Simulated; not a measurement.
**Run report: C$_{2}$H$_{7}$Si (charge +1), single-point calculation**

The run: single-point calculation of C$_{2}$H$_{7}$Si, charge +1. Method and program: RKS r2SCAN-D4/def2-TZVPP.

The geometry comes from this level: PBE0-D4/def2-TZVP.

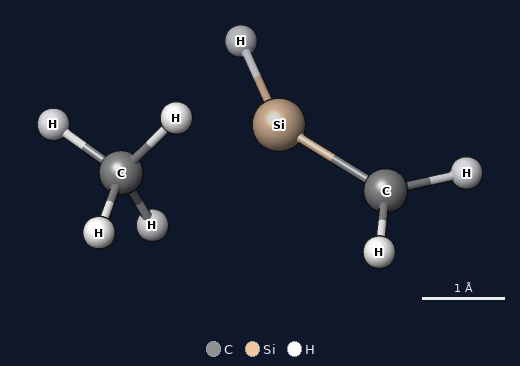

Figure 1. The structure (ball-and-stick view, seen at a tilt).

## Input
```yaml
crystal:
  periodic: [false, false, false]
  atoms:
    - {symbol: C, position_ang: [-1.183227, 1.191348, -0.543332]}
    - {symbol: Si, position_ang: [0.729119, 0.102673, -0.471653]}
    - {symbol: C, position_ang: [0.983952, -0.738615, 0.954221]}
    - {symbol: H, position_ang: [-1.222886, 0.113048, -0.829542]}
    - {symbol: H, position_ang: [-1.296158, 1.801026, -1.435699]}
    - {symbol: H, position_ang: [-2.009777, 1.268369, 0.167054]}
    - {symbol: H, position_ang: [1.269266, 0.496994, -1.775466]}
    - {symbol: H, position_ang: [-0.338808, 1.609713, 0.067971]}
    - {symbol: H, position_ang: [0.278133, -0.765461, 1.776149]}
    - {symbol: H, position_ang: [1.897168, -1.316937, 1.066588]}
basis:
  gaussian: {orbitals: def2-TZVPP}
total_charge: 1
hamiltonian: {xc: r2scan, dispersion: d4}
```

Launched with:
```bash
dft run in.yaml --threads 2 --pin off --events-out ev --progress --plain --max-ram 4352MiB
```

## What the program printed
```
Functional definition: r2SCAN
  name "r2SCAN"
  cite "Furness, Kaplan, Ning, Perdew & Sun, J. Phys. Chem. Lett. 11, 8208 (2020) doi:10.1021/acs.jpclett.0c02405"
  cite "Furness, Kaplan, Ning, Perdew & Sun, J. Phys. Chem. Lett. 11, 9248 (2020) doi:10.1021/acs.jpclett.0c03077"
  parent r2scan
  parameter k0 = 0.174
  parameter k1 = 0.065
  parameter a1 = 4.9479
  exchange = r2scan_x(k0 = k0, k1 = k1, a1 = a1)
  correlation = r2scan_c
1061 factors; their error is unknown
mean field evaluation 1: about -10031.7424 eV, gradient 9.8e1 eV
mean field evaluation 2: about -9982.9754 eV, gradient 1.4e2 eV
mean field evaluation 4: about -10051.8188 eV, gradient 3.0e1 eV
mean field evaluation 8: about -10054.4891 eV, gradient 1.1e-1 eV
mean field evaluation 16: about -10054.4591 eV, gradient 9.8e-4 eV
mean field -10054.45910954 eV, -369.4945571185 hartree, gradient 3.6e-5 eV, S^2 0.000000; 0 other end points of the search recorded, 0 dependent functions left out
reference -10054.45912151 eV, -369.4945575583 hartree; 16, 16 occupied and 186, 186 virtual orbitals, 1061 factors
Total energy: -10054.49216368 eV, -369.4957718357 hartree
```

## Summary

- outcome: converged
- total energy: −10054.4922 eV
- mean-field energy: −10054.4591 eV
- dispersion energy: −0.0330 eV
- SCF solution under orbital rotations: stable
- hardware: 2 threads of Arm Neoverse V2, 23 GiB of memory available, shared host
- wall time: 4 s (CPU time 7.5 s)
- peak memory: 0.22 GiB
